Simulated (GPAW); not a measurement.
# Core-hole calculation of the K K edge in KF (Pm-3m), part 2 of 2

What does one-electron theory with a core hole give for the K K edge of KF (Pm-3m)?

GPAW 26.7.0; X-ray absorption from dipole matrix elements to empty bands, plane-wave PAW LDA.

So far. Step 2 (Ground state of the crystal): The mesh shows a gap of 5.91 eV, so the hole is first treated in a charged cell, without the excited electron. Step 3 (Spectrum without a core hole, K atom 1): Main maxima below 30 eV (height): 3.7 eV (1.40), 5.2 eV (1.31), 7.4 eV (2.47), 13.8 eV (1.52) and 27.5 eV (1.03). A K edge sees empty p states on the absorber.

### 5. Spectrum with FCH, K atom 1

The holes are 6.5 Å apart. In GPAW the data set carries the hole's charge, so charge=0 means a charged cell and charge=-1 a neutral one. The excited electron is left out and a uniform background balances the charge. After the field has converged, empty bands are computed with the density fixed and the dipole matrix elements are summed.

Contents of xas.py:

```python
import numpy as np
from ase import Atoms
from ase.parallel import parprint, paropen
from gpaw import GPAW, PW, FermiDirac, Mixer, MixerDif, setup_paths
from gpaw.test import gen
setup_paths.insert(0, '.')
gen('K', name='fch1s', xcname='LDA', corehole=(1, 0, 1), write_xml=True)
from gpaw.mpi import world
world.barrier()

atoms = Atoms('K8F8',
    cell=[[6.51791, 0, 0],
     [0, 6.51791, 0],
     [0, 0, 6.51791]],
    scaled_positions=[[0, 0, 0],
     [0, 0, 0.5],
     [0, 0.5, 0],
     [0.5, 0, 0],
     [0, 0.5, 0.5],
     [0.5, 0, 0.5],
     [0.5, 0.5, 0],
     [0.5, 0.5, 0.5],
     [0.25, 0.25, 0.25],
     [0.25, 0.25, 0.75],
     [0.25, 0.75, 0.25],
     [0.75, 0.25, 0.25],
     [0.25, 0.75, 0.75],
     [0.75, 0.25, 0.75],
     [0.75, 0.75, 0.25],
     [0.75, 0.75, 0.75]],
    pbc=True)
atoms.calc = calc = GPAW(legacy_gpaw=True, mode=PW(500), xc='LDA', setups={0: 'fch1s'},
    kpts={'size': (3, 3, 3), 'gamma': True}, occupations=FermiDirac(0.02),
    charge=0, mixer=Mixer(0.1, 5, 50), maxiter=150,
    convergence={'density': 0.0001}, txt='scf.txt')
energy = atoms.get_potential_energy() + calc.get_reference_energy()
ef = calc.get_fermi_level()
out = dict(energy=energy, fermi=ef, forces=atoms.get_forces().tolist())
parprint(f'all-electron energy {energy:.4f} eV, Fermi level {ef:.4f} eV')
ev = np.array([[calc.get_eigenvalues(k, s) for k in range(len(calc.get_ibz_k_points()))] for s in range(calc.get_number_of_spins())])
out['homo'], out['lumo'], out['counts'] = ev[ev < ef].max(), ev[ev > ef].min(), sorted(set((ev < ef).sum((0, 2)).tolist()))
out['filled'] = (ev[:, 0] < ef).sum(1).tolist()

from ase.units import Ha
from gpaw.xas import dipole_matrix_elements
nb = int(calc.get_number_of_electrons() / 2) + 167
top, nb = nb, nb + 8 + nb // 12
nscf = calc.fixed_density(kpts={'size': (4, 4, 4), 'gamma': True}, nbands=nb,
    convergence={'bands': top, 'eigenstates': 1e-5}, maxiter=60, txt='nscf.txt')
cell = atoms.cell.array
ops = [cell.T @ U.T @ np.linalg.inv(cell.T) for U in nscf.wfs.kd.symmetry.op_scc]
filled = [64]  # bands filled in the ground state, by spin
E = np.arange(-6, 34, 0.1)
fwhm = np.interp(E, [4, 25], [0.9, 3.5])
Y, X, zero, highest = 0, 0, 1e9, 1e9
for spin in range(nscf.get_number_of_spins()):
    wfs = nscf.wfs
    A = dipole_matrix_elements(wfs.setups[0])
    eps = np.zeros((wfs.kd.nibzkpts, nb))
    d = np.zeros((3, A.shape[1], wfs.kd.nibzkpts, nb), complex)
    for kpt in wfs.kpt_u:
        if kpt.s == spin and 0 in kpt.P_ani:
            eps[kpt.k] = kpt.eps_n * Ha
            d[:, :, kpt.k] = (kpt.weight * wfs.nspins / 2) ** 0.5 * np.inner(A, kpt.P_ani[0])
    world.sum(eps)
    world.sum(d)
    T = np.einsum('amkn,bmkn->abkn', d, d.conj()).real
    T = sum(np.einsum('ai,ijkn,bj->abkn', R, T, R) for R in ops) / len(ops)
    empty = np.ones_like(eps, bool) & (np.arange(nb) >= filled[spin])
    zero, highest = min(zero, eps[empty].min()), min(highest, eps[:, top - 1].min())
    lines = [(eps, T, empty)] if spin == 0 else lines + [(eps, T, empty)]
for eps, T, empty in lines:
    f = np.einsum('aakn->akn', T).reshape(3, -1)
    x = eps.ravel() - zero
    w = np.interp(x, E, fwhm) / 2.35482
    g = np.exp(-0.5 * ((E[:, None] - x) / w) ** 2) / (w * (2 * np.pi) ** 0.5)
    Y = Y + (f * empty.ravel()) @ g.T
    X = X + (f * ~empty.ravel()) @ g.T
out.update(E=E.round(2).tolist(), xas=Y.tolist(), xes=X.tolist(), zero=zero, valid=highest - zero, nk=len(eps), nb=nb)
for i in range(0, len(E), 10):
    parprint(f'{E[i]:7.2f}', *(f'{v:10.3e}' for v in Y[:, i]))
import json
with paropen('out.json', 'w') as f:
    json.dump(out, f)
```

The run is started by

```bash
OMP_NUM_THREADS=1 mpirun -n 4 gpaw python xas.py
```

Numbers of over 12 decimals in the logs are rounded to 6 here.

The program printed:

```text
Input parameters:
  convergence: {density: 0.0001}
  kpts: {gamma: True,
         size: (3, 3, 3)}
  maxiter: 150
  mixer: {backend: pulay,
          beta: 0.1,
          method: separate,
          nmaxold: 5,
          weight: 50}
  mode: {ecut: 500.0,
         name: pw}
  occupations: {fixmagmom: False,
                name: fermi-dirac,
                width: 0.02}
  setups: {0: fch1s}

Initialize ...

[... PAW data sets ...]

Reference energy: -148697.841126  # eV

Spin-paired calculation

[... convergence settings ...]
Symmetries present (total): 48
  [... symmetry matrices ...]

27 k-points: 3 x 3 x 3 Monkhorst-Pack grid
4 k-points in the irreducible part of the Brillouin zone
       k-points in crystal coordinates                weights
   0:     0.00000000    0.00000000    0.00000000          1/27
   1:     0.33333333    0.00000000    0.00000000          6/27
   2:     0.33333333    0.33333333    0.00000000         12/27
   3:     0.33333333    0.33333333    0.33333333          8/27

Wave functions: Plane wave expansion
  Cutoff energy: 500.000 eV
  Number of coefficients (min, max): 7025, 7075
  Pulay-stress correction: 0.000000 eV/Ang^3 (de/decut=0.000000)
  Using FFTW library
  Wavefunction extrapolation:
    Improved wavefunction reuse through dual PAW basis

Occupation numbers: Fermi-Dirac:
  width: 0.0200  # eV

Eigensolver
   Davidson(niter=2)

Densities:
  Coarse grid: 35*35*35 grid
  Fine grid: 70*70*70 grid
  Total Charge: 1.000000

Density mixing:
  Method: separate
  Backend: pulay
  Linear mixing parameter: 0.1
  old densities: 5
  Width of damping distribution: 1.1
  Damping of long wavelength oscillations: 50

[... Hamiltonian set-up ...]
Number of atoms: 16
Number of atomic orbitals: 72
Number of bands in calculation: 72
Number of valence electrons: 128
Bands to converge: occupied

... initialized

Initializing position-dependent things.

Density initialized from atomic densities
Creating initial wave functions:
  72 bands from LCAO basis set

Positions:
   0 K      0.000000    0.000000    0.000000    ( 0.0000,  0.0000,  0.0000)
   1 K      0.000000    0.000000    3.258955    ( 0.0000,  0.0000,  0.0000)
   2 K      0.000000    3.258955    0.000000    ( 0.0000,  0.0000,  0.0000)
   3 K      3.258955    0.000000    0.000000    ( 0.0000,  0.0000,  0.0000)
   4 K      0.000000    3.258955    3.258955    ( 0.0000,  0.0000,  0.0000)
   5 K      3.258955    0.000000    3.258955    ( 0.0000,  0.0000,  0.0000)
   6 K      3.258955    3.258955    0.000000    ( 0.0000,  0.0000,  0.0000)
[...]
13 F      4.888432    1.629477    4.888432    ( 0.0000,  0.0000,  0.0000)
  14 F      4.888432    4.888432    1.629477    ( 0.0000,  0.0000,  0.0000)
  15 F      4.888432    4.888432    4.888432    ( 0.0000,  0.0000,  0.0000)

Unit cell:
           periodic     x           y           z      points  spacing
  1. axis:    yes    6.517910    0.000000    0.000000    35     0.1862
  2. axis:    yes    0.000000    6.517910    0.000000    35     0.1862
  3. axis:    yes    0.000000    0.000000    6.517910    35     0.1862

  Lengths:   6.517910   6.517910   6.517910
  Angles:   90.000000  90.000000  90.000000

Effective grid spacing dv^(1/3) = 0.1862

iter:   1   -90.651572
iter:   2   -87.461091   -1.00  -1.28
iter:   3   -83.939004   -0.58  -1.35
iter:   4   -83.444755   -1.38  -1.48
iter:   5   -83.331732   -1.79  -1.64
iter:   6   -83.697437   -1.13  -2.17
iter:   7   -83.309268   -2.24  -1.96
iter:   8   -83.258367   -2.08  -2.30
iter:   9   -83.265771c  -4.01  -2.96
iter:  10   -83.260472c  -3.49  -2.79
iter:  11   -83.260095c  -3.62  -3.25
iter:  12   -83.260138c  -4.79  -4.19c
iter:  13   -83.260106c  -5.81  -4.09c
iter:  14   -83.260106c  -7.18  -4.33c
iter:  15   -83.260105c  -6.75  -4.43c
iter:  16   -83.260105c  -7.46c -4.59c

Converged after 16 iterations.

Dipole moment: (-0.000000, -0.000000, -0.000000) |e|*Ang

Energy contributions relative to reference atoms: (reference = -148697.841126)

Kinetic:        -14.514695
Potential:       +4.031088
External:        +0.000000
XC:             -68.954789
Entropy (-ST):   -0.000000
Local:           -3.821710
SIC:             +0.000000
--------------------------
Free energy:    -83.260105
Extrapolated:   -83.260105

Showing only first 2 kpts
 Kpt  Band  Eigenvalues  Occupancy
  0    62      0.33273    2.00000
  0    63      0.33273    2.00000
  0    64      5.70872    0.00000
  0    65      5.94013    0.00000

  1    62      0.21805    2.00000
  1    63      0.29083    2.00000
  1    64      5.95431    0.00000
[...]
Fermi level: 1.63810

Gap: 5.376 eV
Transition (v -> c):
  (s=0, k=0, n=63, [0.00, 0.00, 0.00]) -> (s=0, k=0, n=64, [0.00, 0.00, 0.00])
No difference between direct/indirect transitions

Forces in eV/Ang:
  0 K    -0.00000   -0.00000   -0.00000
  1 K     0.00000    0.00000    0.00000
  2 K     0.00000    0.00000    0.00000
  3 K     0.00000    0.00000    0.00000
  4 K     0.00000    0.00000    0.00000
  5 K     0.00000    0.00000    0.00000
  6 K     0.00000   -0.00000    0.00000
[...]
13 F     0.50450   -0.50450    0.50450
 14 F     0.50450    0.50450   -0.50450
 15 F     0.50450    0.50450    0.50450
Scalar-relativistic atomic LDA calculation for K (Potassium, Z=19)
Core hole in 1s state (1s occupation: 1.0)
600 radial gridpoints.
|------------------------------------------------|
|------------------------------------------------|
[... the atom generator's iteration count ...]

Energy contributions:
-------------------------
Kinetic:     +469.366302
XC:           -26.651020
Potential:   -910.221085
-------------------------
Total:       -467.505804

state      eigenvalue         ekin         rmax
-----------------------------------------------
1s^1.0 :  -137.009401   178.002510        0.053
2s^2.0 :   -14.952275    30.996296        0.308
2p^6.0 :   -12.557947    30.837461        0.248
3s^2.0 :    -1.923222     6.111175        1.010
3p^6.0 :    -1.291340     5.210461        1.046
4s^1.0 :    -0.332521     0.861316        3.154
-----------------------------------------------
(units: Bohr and Hartree)

Generating PAW setup
Kinetic energy of the core from tauc = 426.649692
Cutoffs:
rc(s)=2.120
rc(p)=2.090
rc(d)=1.770
rc(vbar)=2.070
rc(comp)=2.090
rc(nct)=2.120

Kinetic energy of the core states: 425.019867
Charge: 1.0
Core electrons: 9.0
Valence electrons: 9.0
Pseudo-core charge: 0.000157
Shape function alpha=2.289
Pseudo-electron charge 6.225162
state    eigenvalue         norm
--------------------------------
3s(2) :    -1.923222     0.851849
4s(1) :    -0.332521     0.979351
3p(6) :    -1.291340     0.590326
*p    :    -0.291340
*d    :     0.000000
--------------------------------

Diagonalizing with gridspacing h=0.050

state   all-electron     PAW
-------------------------------
3s:      -1.923222    -1.923900
3p:      -1.291340    -1.292876
*d:                   -0.316348
*f:                   -0.033378
-------------------------------
all-electron energy -148781.1012 eV, Fermi level 1.6381 eV
[...]
31.00  1.066e-06  1.066e-06  1.066e-06
  32.00  1.106e-06  1.106e-06  1.106e-06
  33.00  1.128e-06  1.128e-06  1.128e-06
```

Wall time 2.5 min (4 MPI ranks of Arm Neoverse V2, shared host); peak memory 0.43 GiB.

The K K spectrum, K atom 1, full core hole (charged cell) (energy from the lowest empty level; intensity scaled to a mean of 1 over the first 20 eV):

| E (eV) | intensity |
| --- | --- |
| -2.0 | 0.00 |
| -0.5 | 0.00 |
| 1.0 | 0.08 |
| 2.5 | 1.01 |
| 4.0 | 2.76 |
| 5.5 | 0.95 |
| 7.0 | 1.35 |
| 8.5 | 0.72 |
| 10.0 | 0.78 |
| 11.5 | 1.15 |
| 13.0 | 1.22 |
| 14.5 | 1.14 |
| 16.0 | 0.79 |
| 17.5 | 0.69 |
| 19.0 | 0.60 |
| 20.5 | 0.62 |
| 22.0 | 0.56 |
| 23.5 | 0.64 |
| 25.0 | 0.91 |
| 26.5 | 1.09 |
| 28.0 | 1.07 |

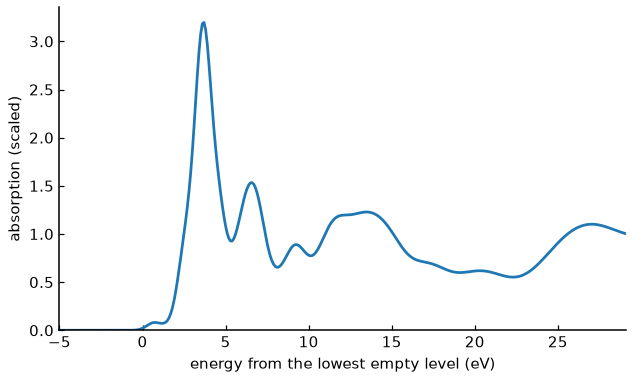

The K K edge, K atom 1, full core hole (charged cell): main maxima at 3.7, 6.6 and 13.5 eV.

Main maxima below 28 eV (height): 3.7 eV (3.20), 6.6 eV (1.53), 9.2 eV (0.89), 13.5 eV (1.23) and 27.0 eV (1.10). 

The hole costs E(hole) − E(ground) = 3607.29 eV, and the lowest empty level of the hole cell on the spectrum's mesh lies at 5.71 eV, which puts the zero at 3613.00 eV. One term is added: -19.73 eV, since the hole is spin-paired here and a spin-polarised one costs that much less in the free atom (computed apart). The photon energy is then 3593.27 eV. The tabulated edge of the element is 3608.4 eV. The functional and the charged cell's background leave an error in such absolute values: in the free atom LDA prices this hole 11.1 eV below PBE (computed apart), and PBE is itself good to a few eV.

### 6. Spectrum with XCH, K atom 1

The holes are 6.5 Å apart. In GPAW the data set carries the hole's charge, so charge=0 means a charged cell and charge=-1 a neutral one. The excited electron is kept in the cell, where it fills the lowest empty states and screens the hole. After the field has converged, empty bands are computed with the density fixed and the dipole matrix elements are summed.

Changed against the first core-hole run: core hole to XCH, with the smearing that suits a partly filled band.

Edit xas.py of step 5 so:

```diff
@@ -32,4 +32,4 @@
 atoms.calc = calc = GPAW(legacy_gpaw=True, mode=PW(500), xc='LDA', setups={0: 'fch1s'},
-    kpts={'size': (3, 3, 3), 'gamma': True}, occupations=FermiDirac(0.02),
-    charge=0, mixer=Mixer(0.1, 5, 50), maxiter=150,
+    kpts={'size': (3, 3, 3), 'gamma': True}, occupations=FermiDirac(0.04),
+    charge=-1, mixer=Mixer(0.1, 5, 50), maxiter=150,
     convergence={'density': 0.0001}, txt='scf.txt')
```

The program printed:

```text
Input parameters:
  charge: -1
  convergence: {density: 0.0001}
  kpts: {gamma: True,
         size: (3, 3, 3)}
  maxiter: 150
  mixer: {backend: pulay,
          beta: 0.1,
          method: separate,
          nmaxold: 5,
          weight: 50}
  mode: {ecut: 500.0,
         name: pw}
  occupations: {fixmagmom: False,
                name: fermi-dirac,
                width: 0.04}
  setups: {0: fch1s}

Initialize ...

[...]
*p    :    -0.291340
*d    :     0.000000
--------------------------------

Diagonalizing with gridspacing h=0.050

state   all-electron     PAW
-------------------------------
3s:      -1.923222    -1.923900
3p:      -1.291340    -1.292876
*d:                   -0.316348
*f:                   -0.033378
-------------------------------
all-electron energy -148774.7033 eV, Fermi level 6.8099 eV
[...]
32.00  1.085e-06  1.085e-06  1.085e-06
  33.00  1.115e-06  1.115e-06  1.115e-06
[key lines of the parts left out:]
Converged after 25 iterations.
Dipole moment: (-0.000000, -0.000000, -0.000000) |e|*Ang
Free energy:    -76.879659
Fermi level: 6.80992
```

The job ended after 2.6 min (4 MPI ranks; peak memory 0.42 GiB).

| E (eV) | first run | this run |
| --- | --- | --- |
| -2.0 | 0.00 | 0.00 |
| -1.0 | 0.00 | 0.00 |
| 0.0 | 0.02 | 0.01 |
| 1.0 | 0.08 | 0.11 |
| 2.0 | 0.40 | 0.36 |
| 3.0 | 1.86 | 1.41 |
| 4.0 | 2.76 | 2.47 |
| 5.0 | 1.08 | 1.17 |
| 6.0 | 1.29 | 1.59 |
| 7.0 | 1.35 | 1.47 |
| 8.0 | 0.66 | 0.67 |
| 9.0 | 0.87 | 0.74 |
| 10.0 | 0.78 | 0.84 |
| 11.0 | 1.00 | 0.91 |
| 12.0 | 1.19 | 1.22 |
| 13.0 | 1.22 | 1.29 |
| 14.0 | 1.21 | 1.29 |
| 15.0 | 1.02 | 1.13 |
| 16.0 | 0.79 | 0.88 |
| 17.0 | 0.71 | 0.74 |
| 18.0 | 0.65 | 0.64 |
| 19.0 | 0.60 | 0.59 |
| 20.0 | 0.62 | 0.62 |
| 21.0 | 0.60 | 0.60 |
| 22.0 | 0.56 | 0.56 |
| 23.0 | 0.58 | 0.59 |
| 24.0 | 0.72 | 0.73 |
| 25.0 | 0.91 | 0.90 |
| 26.0 | 1.05 | 1.04 |
| 27.0 | 1.10 | 1.09 |
| 28.0 | 1.07 | 1.07 |

Against the first run the r.m.s. difference is 13 %. The highest intensity below 24 eV goes from 3.7 eV (3.20) to 3.7 eV (2.67).

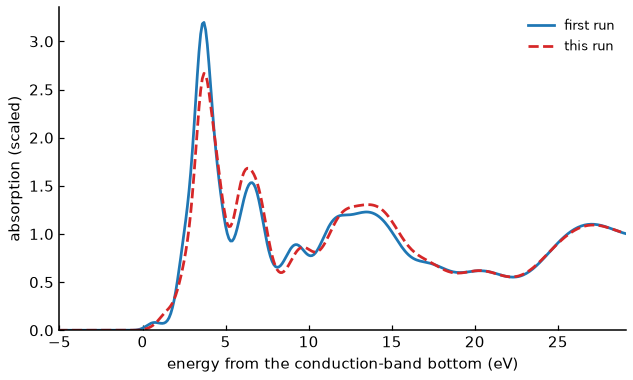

The effect of the change (core hole to XCH).

The photon energy of the zero moves by +0.69 eV.

### 7. With and without the hole

Both curves are counted from their own zero, so only the shift of weight within the empty states shows.

| E (eV) | no hole | FCH |
| --- | --- | --- |
| -2.0 | 0.00 | 0.00 |
| -1.0 | 0.00 | 0.00 |
| 0.0 | 0.01 | 0.02 |
| 1.0 | 0.07 | 0.08 |
| 2.0 | 0.27 | 0.40 |
| 3.0 | 0.96 | 1.86 |
| 4.0 | 1.29 | 2.76 |
| 5.0 | 1.23 | 1.08 |
| 6.0 | 0.79 | 1.29 |
| 7.0 | 2.04 | 1.35 |
| 8.0 | 1.74 | 0.66 |
| 9.0 | 0.31 | 0.87 |
| 10.0 | 0.68 | 0.78 |
| 11.0 | 0.94 | 1.00 |
| 12.0 | 1.11 | 1.19 |
| 13.0 | 1.44 | 1.22 |
| 14.0 | 1.52 | 1.21 |
| 15.0 | 1.44 | 1.02 |
| 16.0 | 1.24 | 0.79 |
| 17.0 | 1.05 | 0.71 |
| 18.0 | 0.84 | 0.65 |
| 19.0 | 0.68 | 0.60 |
| 20.0 | 0.65 | 0.62 |
| 21.0 | 0.64 | 0.60 |
| 22.0 | 0.56 | 0.56 |
| 23.0 | 0.54 | 0.58 |
| 24.0 | 0.65 | 0.72 |
| 25.0 | 0.80 | 0.91 |
| 26.0 | 0.94 | 1.05 |
| 27.0 | 1.02 | 1.10 |
| 28.0 | 1.02 | 1.07 |
| 29.0 | 0.98 | 1.01 |

With each curve scaled to its own mean, the area from −2 to 6 eV with the hole is 6.9 against 4.2, and the centre of weight from −1 to 20 eV moves by -1.3 eV: the hole pulls the absorber's empty states down.

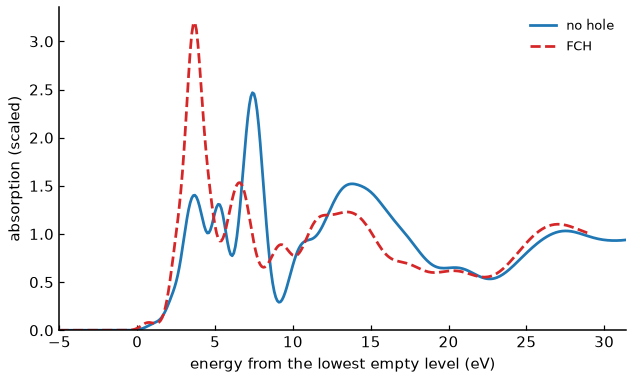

The K K edge with and without the core hole, each from its own zero; the highest intensity below 24 eV lies at 3.7 eV with the hole.

### 8. Outcome

- absorber and edge: K K, atom 1 of the ground-state input (counted from 1)
- surroundings: 8 F at 2.82 Å (cubic, site symmetry m-3m)
- highest intensity below 24 eV: 3.7 eV above the zero, height 3.20
- photon energy of the zero, with the added terms: 3593.3 eV (raw 3613.0 eV; LDA puts this hole about 11 eV below PBE, itself good to a few eV)

The K K edge of atom 1, with 8 F at 2.82 Å (cubic, site symmetry m-3m), has its highest intensity of the first 24 eV at 3.7 eV above the zero, near 3597 eV in photon energy (LDA puts this hole about 11 eV below PBE, itself good to a few eV), 3.2 times the mean level of the first 20 eV (Gaussian full width 0.9 eV up to 4 eV, rising linearly to 3.5 eV at 25 eV). With each curve scaled to its own mean, the area from −2 to 6 eV with the hole is 6.9 against 4.2, and the centre of weight from −1 to 20 eV moves by -1.3 eV: the hole pulls the absorber's empty states down. Changing the core hole to XCH alters the shape by 13 % r.m.s., a modest effect on the whole. The mesh is coarse (0.24 Å⁻¹ between points), so small maxima may be mesh ripples. The structure is a computed Materials Project entry and may be a hypothetical form.

[Banner, clock and machine lines of the logs are left out without a mark of their own.]

[Logs are printed without paths, hosts, clocks, repeated set-up lines and the standing remarks that a program may print on its own settings, such as how far it seeks lower states.]

[Hosts, paths, dates, database ids (printed as entryN), source tags and the programs' standing remarks are cut or masked in the printed files.]

[Lists of maxima count a maximum above −3 eV only where it reaches 4 % of the highest in the window and stands out from its surroundings by 2 % of it (1.5 % where it reaches 55 %); shoulders and weaker maxima are passed over, and of the rest the first, up to two pre-edge ones and the few strongest are named.]
